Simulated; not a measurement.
# Phonon dispersion of Co

Cobalt (Co, space group P6₃/mmc, No. 194); a = 2.457 Å and c = 3.969 Å. Frequencies computed with PBEsol by density-functional perturbation theory on 4 × 4 × 4 wavevectors, at the computed lattice constants. The density of states beside it is slightly smoothed.

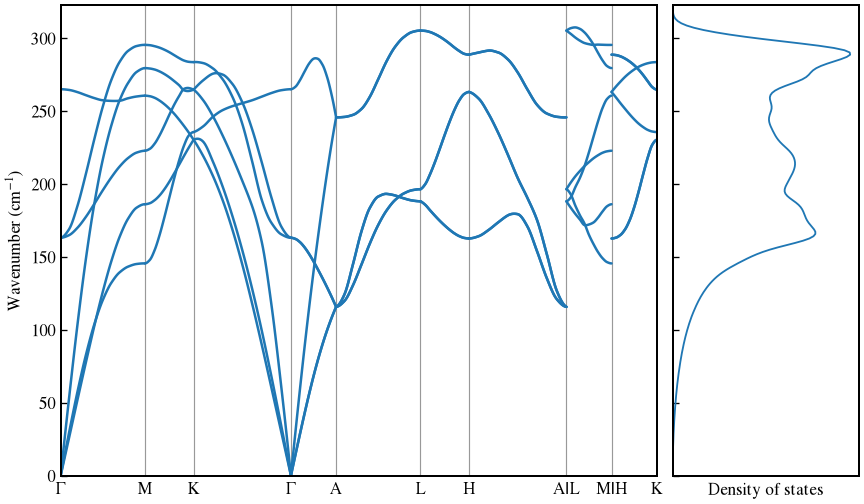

The primitive cell holds two atoms, which makes six branches: three acoustic ones and three optical ones. On the lines shown the spectrum ends at 308 cm⁻¹, between L and M, about 20 % of the way from L. The density of states peaks near 289 cm⁻¹; half of all modes lie below 217 cm⁻¹. Along Γ–A, for example, the two lowest branches coincide: they are the transverse acoustic pair, which reaches 116 cm⁻¹ at A. The zero-point energy comes to 40.4 meV per atom.

The run is spin-polarised and ferromagnetic; other magnetic orders weren't compared here.

Run time: 22 min on 8 threads of Arm Neoverse V1, shared host (DFPT phonons, PBEsol, spin-polarised, Co, 2 atoms, k-mesh 24×24×12, cutoff 420 eV, q-mesh 4×4×4).
